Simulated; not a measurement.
# NaAsH (quartet): a spread of methods, bases and active spaces at a displaced geometry (v2)

Aim: run NaAsH (quartet) at one geometry under a spread of methods, basis sets, frozen cores, active spaces and options, and see what each costs and gives.

Computed with an electronic-structure code, Gaussian basis. Level: the settings change from run to run.

## 1. The geometry

The geometry is a PBE0/def2-TZVP stationary point (not a proven minimum) with its atoms shifted at random (size 0.100 Å). No spin-orbit coupling is included. Outer-core shells of the metal stay frozen. The filled d shell of As counts as core when cores are frozen.

3 atoms, charge 0, spin multiplicity 4.

Atoms are counted from 1 here; the program's logs count them from 0.

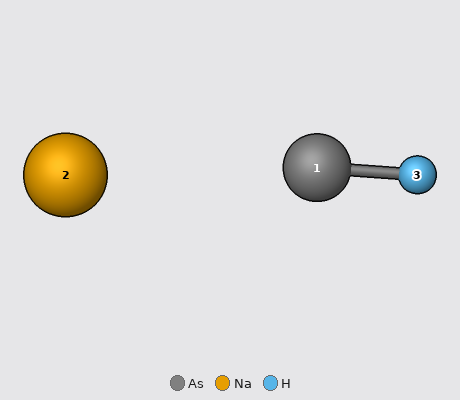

The geometry (arsenic grey, sodium amber, hydrogen blue); atoms are numbered from 1 in the order of the file.

## 2. CASSCF(5,4)/STO-3G

Contents of in.yaml:

```yaml
crystal:
  periodic: [false, false, false]
  atoms:
    - {symbol: As, position_ang: [0.084376, 0.005225, 0.772031]}
    - {symbol: Na, position_ang: [-0.080498, 0.013599, -3.084875]}
    - {symbol: H, position_ang: [-0.003878, -0.018825, 2.312844]}
basis:
  gaussian: {orbitals: STO-3G, point_charges: [{charge: 0.50, position_ang: [4.563, 0.562, 0.463]}]}
magnetization: {spin_polarized: false, initial_magnetization: 3}
correlation: {active_space: {window: {electrons: 5, orbitals: 4}, states: [{multiplicity: 4, weights: [0.5, 0.5, 1]}], root: 2}}
```

On the command line:

```console
$ dft run in.yaml --threads 1 --pin off --events-out ev --progress --plain --max-ram 2393MiB
```

The program printed:

```text
Functional definition: HF
  name "HF"
  cite "Fock, Z. Phys. 61, 126 (1930) doi:10.1007/BF01340294"
  parent pbe
  exchange = exact_x
  correlation = 0
347 factors; integrals over basis functions are off by at most 2.4e-7 eV
mean field evaluation 1: about -64477.0937 eV, gradient 3.3e0 eV
mean field evaluation 2: about -64477.0969 eV, gradient 3.3e0 eV
mean field evaluation 4: about -64477.2172 eV, gradient 3.5e-1 eV
mean field evaluation 8: about -64477.2200 eV, gradient 3.4e-5 eV
mean field -64477.21998894 eV, -2369.4941303641 hartree, gradient 1.8e-6 eV, S^2 3.750000; 0 other end points of the search recorded, 0 dependent functions left out
reference -64477.21998894 eV, -2369.4941303641 hartree; 24, 21 occupied and 4, 7 virtual orbitals, 347 factors
state -64477.20548625 eV, -2369.4935974000 hartree
state -64472.47062412 eV, -2369.3195944262 hartree
state -64472.40970202 eV, -2369.3173555803 hartree
Total energy: -64472.40970202 eV, -2369.3173555803 hartree
```

Wall time 0.3 s (1 thread of Arm Neoverse V2, shared host).

From the report: 4 determinants; active occupations 1.50, 1.25, 1.25, 1.00.

## 3. MRCISD+Q(3,4)/def2-mTZVP

Contents of in.yaml:

```yaml
crystal:
  periodic: [false, false, false]
  atoms:
    - {symbol: As, position_ang: [0.084376, 0.005225, 0.772031]}
    - {symbol: Na, position_ang: [-0.080498, 0.013599, -3.084875]}
    - {symbol: H, position_ang: [-0.003878, -0.018825, 2.312844]}
basis:
  gaussian: {orbitals: def2-mTZVP}
magnetization: {spin_polarized: false, initial_magnetization: 3}
correlation: {method: fic_mrcisd_q, electrons: outside_noble_gas, active_space: {window: {electrons: 3, orbitals: 4}, states: [{multiplicity: 4, weights: [0.5, 1, 0.5]}]}}
```

Same command.

The program printed:

```text
Functional definition: HF
  name "HF"
  cite "Fock, Z. Phys. 61, 126 (1930) doi:10.1007/BF01340294"
  parent pbe
  exchange = exact_x
  correlation = 0
780 factors; integrals over basis functions are off by at most 1.2e-7 eV
mean field evaluation 1: about -65214.4910 eV, gradient 5.9e0 eV
mean field evaluation 2: about -65214.5016 eV, gradient 5.9e0 eV
mean field evaluation 4: about -65214.8760 eV, gradient 1.2e0 eV
mean field evaluation 8: about -65214.8759 eV, gradient 1.6e-1 eV
mean field -65214.87609671 eV, -2396.6024923235 hartree, gradient 5.0e-6 eV, S^2 3.750000; 0 other end points of the search recorded, 0 dependent functions left out
reference -65214.87609671 eV, -2396.6024923235 hartree; 24, 21 occupied and 29, 32 virtual orbitals, 780 factors
state -65214.80276025 eV, -2396.5997972581 hartree
state -65212.35225002 eV, -2396.5097426684 hartree
state -65207.95009143 eV, -2396.3479663240 hartree
contracted CI cycle   1: correlation 0.00000000 eV, 0.0000000000 hartree, residual 1.17e1 eV
contracted CI cycle   2: correlation -2.52643465 eV, -0.0928447611 hartree, residual 1.78e0 eV
contracted CI cycle   3: correlation -2.59479172 eV, -0.0953568368 hartree, residual 4.17e-1 eV
contracted CI cycle   4: correlation -2.59887055 eV, -0.0955067310 hartree, residual 1.16e-1 eV
contracted CI cycle   5: correlation -2.59912085 eV, -0.0955159295 hartree, residual 2.80e-2 eV
contracted CI cycle   6: correlation -2.59913613 eV, -0.0955164911 hartree, residual 7.60e-3 eV
contracted CI cycle   7: correlation -2.59913727 eV, -0.0955165329 hartree, residual 2.30e-3 eV
contracted CI cycle   8: correlation -2.59913742 eV, -0.0955165386 hartree, residual 1.04e-3 eV
state -65214.80276025 eV, -2396.5997972581 hartree; corrected -65217.57574415 eV, -2396.7017025368 hartree
contracted CI cycle   1: correlation 0.00000000 eV, 0.0000000000 hartree, residual 1.19e1 eV
contracted CI cycle   2: correlation -2.59818344 eV, -0.0954814805 hartree, residual 1.91e0 eV
contracted CI cycle   3: correlation -2.67961148 eV, -0.0984739056 hartree, residual 4.38e-1 eV
contracted CI cycle   4: correlation -2.68432700 eV, -0.0986471977 hartree, residual 1.30e-1 eV
contracted CI cycle   5: correlation -2.68467539 eV, -0.0986600007 hartree, residual 3.55e-2 eV
contracted CI cycle   6: correlation -2.68470659 eV, -0.0986611474 hartree, residual 1.24e-2 eV
contracted CI cycle   7: correlation -2.68471063 eV, -0.0986612958 hartree, residual 4.77e-3 eV
contracted CI cycle   8: correlation -2.68471132 eV, -0.0986613211 hartree, residual 2.00e-3 eV
contracted CI cycle   9: correlation -2.68471144 eV, -0.0986613255 hartree, residual 9.32e-4 eV
contracted CI cycle  10: correlation -2.68471146 eV, -0.0986613265 hartree, residual 4.17e-4 eV
state -65212.35225002 eV, -2396.5097426684 hartree; corrected -65215.23702855 eV, -2396.6157563237 hartree
contracted CI cycle   1: correlation 0.00000000 eV, 0.0000000000 hartree, residual 1.12e1 eV
contracted CI cycle   2: correlation -2.99985536 eV, -0.1102426511 hartree, residual 2.47e0 eV
contracted CI cycle   3: correlation -3.19925666 eV, -0.1175705138 hartree, residual 9.63e-1 eV
contracted CI cycle   4: correlation -3.24937641 eV, -0.1194123807 hartree, residual 6.79e-1 eV
contracted CI cycle   5: correlation -3.16850059 eV, -0.1164402488 hartree, residual 1.75e0 eV
contracted CI cycle   6: correlation -3.22042372 eV, -0.1183483890 hartree, residual 3.79e-1 eV
contracted CI cycle   7: correlation -3.22516996 eV, -0.1185228100 hartree, residual 1.72e-1 eV
contracted CI cycle   8: correlation -3.22624904 eV, -0.1185624655 hartree, residual 8.79e-2 eV
contracted CI cycle   9: correlation -3.22676311 eV, -0.1185813571 hartree, residual 1.00e-1 eV
contracted CI cycle  10: correlation -3.23294085 eV, -0.1188083849 hartree, residual 9.31e-1 eV
contracted CI cycle  11: correlation -3.22564644 eV, -0.1185403201 hartree, residual 1.50e-1 eV
contracted CI cycle  12: correlation -3.22754226 eV, -0.1186099902 hartree, residual 2.26e-1 eV
contracted CI cycle  13: correlation -3.24408423 eV, -0.1192178965 hartree, residual 1.12e0 eV
contracted CI cycle  14: correlation -3.21947292 eV, -0.1183134477 hartree, residual 2.63e-1 eV
contracted CI cycle  15: correlation -3.22143024 eV, -0.1183853778 hartree, residual 1.36e-1 eV
contracted CI cycle  16: correlation -3.22445634 eV, -0.1184965847 hartree, residual 4.05e-1 eV
contracted CI cycle  17: correlation -3.22053502 eV, -0.1183524792 hartree, residual 1.67e-1 eV
contracted CI cycle  18: correlation -3.22156174 eV, -0.1183902103 hartree, residual 1.01e-1 eV
contracted CI cycle  19: correlation -3.22191270 eV, -0.1184031077 hartree, residual 4.78e-2 eV
contracted CI cycle  20: correlation -3.22198189 eV, -0.1184056504 hartree, residual 2.07e-2 eV
contracted CI cycle  21: correlation -3.22214271 eV, -0.1184115607 hartree, residual 1.55e-1 eV
contracted CI cycle  22: correlation -3.22196200 eV, -0.1184049195 hartree, residual 1.77e-2 eV
contracted CI cycle  23: correlation -3.22197219 eV, -0.1184052939 hartree, residual 9.67e-3 eV
contracted CI cycle  24: correlation -3.22197744 eV, -0.1184054871 hartree, residual 8.81e-3 eV
contracted CI cycle  25: correlation -3.22198431 eV, -0.1184057395 hartree, residual 1.28e-2 eV
contracted CI cycle  26: correlation -3.22194956 eV, -0.1184044625 hartree, residual 4.55e-2 eV
contracted CI cycle  27: correlation -3.22197802 eV, -0.1184055082 hartree, residual 1.14e-2 eV
contracted CI cycle  28: correlation -3.22198948 eV, -0.1184059296 hartree, residual 1.67e-2 eV
contracted CI cycle  29: correlation -3.22203338 eV, -0.1184075428 hartree, residual 4.81e-2 eV
contracted CI cycle  30: correlation -3.22192433 eV, -0.1184035354 hartree, residual 3.77e-2 eV
contracted CI cycle  31: correlation -3.22195208 eV, -0.1184045549 hartree, residual 1.19e-2 eV
contracted CI cycle  32: correlation -3.22198458 eV, -0.1184057495 hartree, residual 5.99e-2 eV
contracted CI cycle  33: correlation -3.22194559 eV, -0.1184043167 hartree, residual 1.01e-2 eV
contracted CI cycle  34: correlation -3.22194810 eV, -0.1184044089 hartree, residual 4.21e-3 eV
contracted CI cycle  35: correlation -3.22194872 eV, -0.1184044316 hartree, residual 2.37e-3 eV
contracted CI cycle  36: correlation -3.22194902 eV, -0.1184044424 hartree, residual 2.30e-3 eV
contracted CI cycle  37: correlation -3.22194851 eV, -0.1184044239 hartree, residual 3.83e-3 eV
contracted CI cycle  38: correlation -3.22194880 eV, -0.1184044344 hartree, residual 1.27e-3 eV
contracted CI cycle  39: correlation -3.22194887 eV, -0.1184044372 hartree, residual 9.08e-4 eV
contracted CI cycle  40: correlation -3.22194890 eV, -0.1184044383 hartree, residual 5.27e-4 eV
contracted CI cycle  41: correlation -3.22194893 eV, -0.1184044391 hartree, residual 7.06e-4 eV
contracted CI cycle  42: correlation -3.22194889 eV, -0.1184044376 hartree, residual 9.96e-4 eV
contracted CI cycle  43: correlation -3.22194891 eV, -0.1184044385 hartree, residual 4.03e-4 eV
contracted CI cycle  44: correlation -3.22194892 eV, -0.1184044390 hartree, residual 5.87e-4 eV
contracted CI cycle  45: correlation -3.22194901 eV, -0.1184044421 hartree, residual 2.21e-3 eV
contracted CI cycle  46: correlation -3.22194879 eV, -0.1184044341 hartree, residual 1.56e-3 eV
contracted CI cycle  47: correlation -3.22194886 eV, -0.1184044368 hartree, residual 8.85e-4 eV
contracted CI cycle  48: correlation -3.22194851 eV, -0.1184044238 hartree, residual 7.17e-3 eV
contracted CI cycle  49: correlation -3.22194881 eV, -0.1184044348 hartree, residual 6.60e-4 eV
contracted CI cycle  50: correlation -3.22194882 eV, -0.1184044353 hartree, residual 3.18e-4 eV
contracted CI cycle  51: correlation -3.22194883 eV, -0.1184044355 hartree, residual 2.47e-4 eV
contracted CI cycle  52: correlation -3.22194883 eV, -0.1184044357 hartree, residual 3.51e-4 eV
contracted CI cycle  53: correlation -3.22194883 eV, -0.1184044354 hartree, residual 3.45e-4 eV
contracted CI cycle  54: correlation -3.22194883 eV, -0.1184044355 hartree, residual 1.06e-4 eV
contracted CI cycle  55: correlation -3.22194883 eV, -0.1184044355 hartree, residual 4.32e-5 eV
state -65207.95009143 eV, -2396.3479663240 hartree; corrected -65212.02714219 eV, -2396.4977951760 hartree
Total energy: -65215.01923586 eV, -2396.6077525901 hartree
```

It took 3.5 s on 1 thread of Arm Neoverse V2, shared host.

From the report: 3 determinants; active occupations 1.00, 0.75, 0.75, 0.50.

## 4. CCSD(T) on ROHF/def2-SVP

Contents of in.yaml:

```yaml
crystal:
  periodic: [false, false, false]
  atoms:
    - {symbol: As, position_ang: [0.084376, 0.005225, 0.772031]}
    - {symbol: Na, position_ang: [-0.080498, 0.013599, -3.084875]}
    - {symbol: H, position_ang: [-0.003878, -0.018825, 2.312844]}
basis:
  gaussian: {orbitals: def2-SVP}
magnetization: {spin_polarized: false, initial_magnetization: 3}
correlation: {method: ccsd_t, electrons: outside_noble_gas}
accuracy: high
scf: {lower_state_search: light}
output: {forces: true}
```

Launched as before.

The program printed, shortened:

```text
Functional definition: HF
  name "HF"
  cite "Fock, Z. Phys. 61, 126 (1930) doi:10.1007/BF01340294"
  parent pbe
[...]
846 factors; integrals over basis functions are off by at most 4.5e-9 eV
[...]
mean field -65205.83903916 eV, -2396.2703865841 hartree, gradient 7.2e-9 eV, S^2 3.750000; 2 other end points of the search recorded, 0 dependent functions left out
[...]
determinant -65205.83903916 eV, -2396.2703865841 hartree, with singles and doubles -65208.63616597 eV, -2396.3731790983 hartree
determinant -65203.68892808 eV, -2396.1913714591 hartree, with singles and doubles -65206.47653617 eV, -2396.2938141668 hartree
determinant -65203.68585118 eV, -2396.1912583853 hartree, with singles and doubles -65206.47321153 eV, -2396.2936919886 hartree
19 core orbitals not correlated: weight in the atoms' cores, before any rotation towards them, 1.000 or more for the frozen orbitals, at most 0.000 for the correlated occupied ones
reference -65205.83903916 eV, -2396.2703865841 hartree; 5, 2 occupied and 28, 31 virtual orbitals, 846 factors
second order -2.17382297 eV of doubles, -0.08079302 eV of singles
cycle   1  -2.79019683 eV  change   -5.4e-2 eV  update   1.0e-2
[...]
cycle  21  -2.79312165 eV  change   1.1e-11 eV  update  4.8e-10
perturbative correction -0.05742742 eV, -0.0021104189 hartree
[...]
Total energy: -65208.68958824 eV, -2396.3751423305 hartree
Atom 0 at     0.084376     0.005225     0.772031 Å, force    -0.019443    -0.003671     0.133836 eV/Å
Atom 1 at    -0.080498     0.013599    -3.084875 Å, force     0.002827     0.000678    -0.037714 eV/Å
Atom 2 at    -0.003878    -0.018825     2.312844 Å, force     0.016616     0.002993    -0.096123 eV/Å
Dipole moment:    -0.003068    -0.002404     0.251707 e Å
```

Wall time 5.5 s (1 thread of Arm Neoverse V2, shared host).

From the report: correlation -2.8505 eV; T1 0.019; largest double amplitude 0.06.

## 5. HF/def2-SVP

in.yaml, as its differences from that of step 4:

```diff
@@ -9,5 +9,3 @@
 magnetization: {spin_polarized: false, initial_magnetization: 3}
-correlation: {method: ccsd_t, electrons: outside_noble_gas}
-accuracy: high
-scf: {lower_state_search: light}
-output: {forces: true}
+hamiltonian: {xc: hf}
+output: {orbitals: {seedname: orbitals}}
```

Launched as before.

The program printed:

```text
Functional definition: HF
  name "HF"
  cite "Fock, Z. Phys. 61, 126 (1930) doi:10.1007/BF01340294"
  parent pbe
  exchange = exact_x
  correlation = 0
504 factors; integrals over basis functions are off by at most 1.2e-3 eV
mean field evaluation 1: about -65205.5093 eV, gradient 5.8e0 eV
mean field evaluation 2: about -65205.5194 eV, gradient 5.8e0 eV
mean field evaluation 4: about -65205.8331 eV, gradient 1.0e0 eV
mean field evaluation 8: about -65205.8390 eV, gradient 1.5e-3 eV
mean field -65205.83901482 eV, -2396.2703856895 hartree, gradient 4.0e-5 eV, S^2 3.750000; 0 other end points of the search recorded, 0 dependent functions left out
reference -65205.83901482 eV, -2396.2703856895 hartree; 24, 21 occupied and 28, 31 virtual orbitals, 504 factors
Total energy: -65205.83901482 eV, -2396.2703856895 hartree
```

Wall time 0.39 s (1 thread of Arm Neoverse V2, shared host).

## 6. CCSD(T)/def2-mTZVP

in.yaml, as its differences from that of step 5:

```diff
@@ -7,5 +7,6 @@
 basis:
-  gaussian: {orbitals: def2-SVP}
+  gaussian: {orbitals: def2-mTZVP}
 magnetization: {spin_polarized: false, initial_magnetization: 3}
-hamiltonian: {xc: hf}
-output: {orbitals: {seedname: orbitals}}
+hamiltonian: {xc: {name: PBE}}
+correlation: {method: ccsd_t, electrons: outside_noble_gas}
+scf: {lower_state_search: light}
```

The command is unchanged.

The program printed, shortened:

```text
Functional definition: PBE
  name "PBE"
  cite "Perdew, Burke & Ernzerhof, Phys. Rev. Lett. 77, 3865 (1996) doi:10.1103/PhysRevLett.77.3865"
  parent pbe
[...]
570 factors; integrals over basis functions are off by at most 4.8e-4 eV
[...]
mean field -65259.29903862 eV, -2398.2350053277 hartree, gradient 4.8e-6 eV, S^2 3.750000; 0 other end points of the search recorded, 0 dependent functions left out
[...]
19 core orbitals not correlated: weight in the atoms' cores, before any rotation towards them, 0.999 or more for the frozen orbitals, at most 0.000 for the correlated occupied ones
reference -65214.33508953 eV, -2396.5826106763 hartree; 5, 2 occupied and 29, 32 virtual orbitals, 570 factors
second order -2.11874803 eV of doubles, -0.22377151 eV of singles
cycle   1  -2.67496467 eV  change   -3.3e-1 eV  update   4.8e-2
[...]
cycle  10  -2.80822678 eV  change    5.3e-7 eV  update   5.6e-6
perturbative correction -0.05926879 eV, -0.0021780878 hartree
Total energy: -65217.20258510 eV, -2396.6879891948 hartree
```

Wall time 2.3 s (1 thread of Arm Neoverse V2, shared host).

From the report: correlation -2.8675 eV; T1 0.033; largest double amplitude 0.05. The orbitals are Kohn-Sham ones, so correlation energy and T1 don't compare with those on Hartree-Fock orbitals.

## 7. NEVPT4(SD)(3,7)/cc-pVDZ

Contents of in.yaml:

```yaml
crystal:
  periodic: [false, false, false]
  atoms:
    - {symbol: As, position_ang: [0.084376, 0.005225, 0.772031]}
    - {symbol: Na, position_ang: [-0.080498, 0.013599, -3.084875]}
    - {symbol: H, position_ang: [-0.003878, -0.018825, 2.312844]}
basis:
  gaussian: {orbitals: cc-pVDZ}
magnetization: {spin_polarized: false, initial_magnetization: 3}
hamiltonian: {pseudopotentials: {relativity: scalar}}
correlation: {method: fic_nevpt4_sd, electrons: outside_noble_gas, active_space: {window: {electrons: 3, orbitals: 7}}}
```

Same command.

The program printed:

```text
Functional definition: HF
  name "HF"
  cite "Fock, Z. Phys. 61, 126 (1930) doi:10.1007/BF01340294"
  parent pbe
  exchange = exact_x
  correlation = 0
540 factors; integrals over basis functions are off by at most 1.3e-3 eV
mean field evaluation 1: about -65747.1754 eV, gradient 5.7e0 eV
mean field evaluation 2: about -65747.1770 eV, gradient 5.7e0 eV
mean field evaluation 4: about -65747.5141 eV, gradient 5.3e-1 eV
mean field evaluation 8: about -65747.5168 eV, gradient 2.5e-4 eV
mean field -65747.51675998 eV, -2416.1766756616 hartree, gradient 1.8e-6 eV, S^2 3.750000; 0 other end points of the search recorded, 0 dependent functions left out
reference -65747.51675998 eV, -2416.1766756616 hartree; 24, 21 occupied and 26, 29 virtual orbitals, 540 factors
state -65747.65183920 eV, -2416.1816397316 hartree
state -65747.65183920 eV, -2416.1816397316 hartree; corrected -65750.30811703 eV, -2416.2792561414 hartree
Total energy: -65750.30811703 eV, -2416.2792561414 hartree
Relativity: scalar
```

It took 7 s on 1 thread of Arm Neoverse V2, shared host.

From the report: 19 determinants; active occupations 1.00, 1.00, 1.00, 0.00, 0.00, 0.00, 0.00.

## 8. The runs in one table

| level | correlated | functions | energy (eV) | time |
| --- | --- | --- | --- | --- |
| CASSCF(5,4)/STO-3G (root 2 of an average, beside a point charge) |  | 28 | -64472.4097 | 0.3 s |
| MRCISD+Q(3,4)/def2-mTZVP (mean of several states) | outside noble gas | 53 | -65215.0192 | 3.5 s |
| CCSD(T) on ROHF/def2-SVP | outside noble gas | 52 | -65208.6896 | 5.5 s |
| HF/def2-SVP |  | 52 | -65205.8390 | 0.39 s |
| CCSD(T)/def2-mTZVP (on PBE orbitals) | outside noble gas | 53 | -65217.2026 | 2.3 s |
| NEVPT4(SD)(3,7)/cc-pVDZ (relativity set) | outside noble gas | 50 | -65750.3081 | 7 s |

## 9. Results

| quantity | value |
| --- | --- |
| runs | 6 |
| quickest | CASSCF(5,4)/STO-3G (root 2 of an average, beside a point charge), 0.3 s |
| slowest | NEVPT4(SD)(3,7)/cc-pVDZ (relativity set), 7 s |

**Reading.** Total energies in different bases or with other cores can't be set against each other. NEVPT4(SD)(3,7)/cc-pVDZ (relativity set) took 23 times as long as CASSCF(5,4)/STO-3G (root 2 of an average, beside a point charge).
